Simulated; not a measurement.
# AlN: X-ray emission and the states behind it

AlN in the hexagonal space group P6₃mc, with a = 3.113 Å and c = 4.981 Å. Computed with PBE (a plane-wave cutoff of 1320 eV and 12 × 12 × 6 k-points); the density of states was taken on 18 × 18 × 10 k-points. Each emission line was made from the density of states around the emitting atom, broadened by 0.8 eV (Gaussian, full width), by the core hole's lifetime and by 0.05 eV more for each eV of depth, for the lifetime of the hole that is left in the band, without transition matrix elements; energies count from the valence-band top, not from the core level.

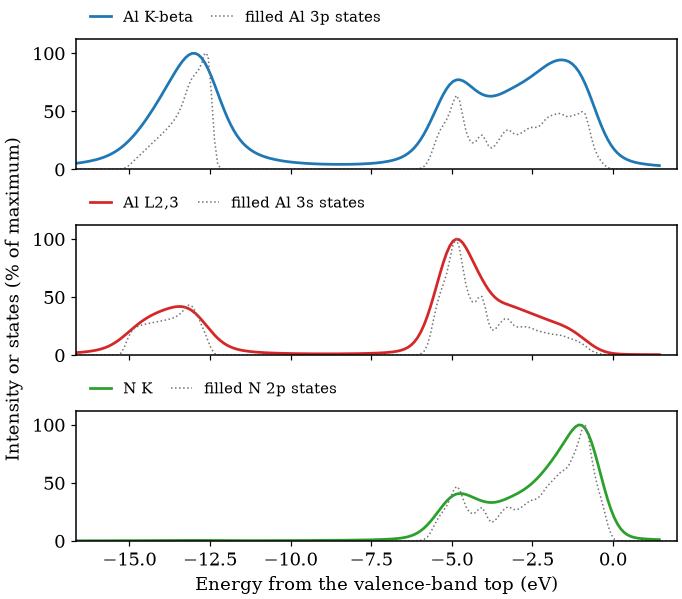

Maxima of at least 15 % of a line's height: Al K-beta at −13.0 eV (100 %), −4.8 eV (77 %) and −1.6 eV (94 %); Al L2,3 at −13.4 eV (42 %) and −4.8 eV (100 %); N K at −4.7 eV (41 %) and −1.0 eV (100 %). Each line shows only some of the states around its own atom: Al K-beta the p states of Al; Al L2,3 the s and d states of Al (this run's projection holds Al 3s alone); N K the p states of N.

Measured cost: 49 s on 2 threads of Arm Neoverse V2, shared host (SCF, bands and DOS, PBE, AlN, 4 atoms, k-mesh 12×12×6, cutoff 1320 eV, dense mesh 18×18×10).
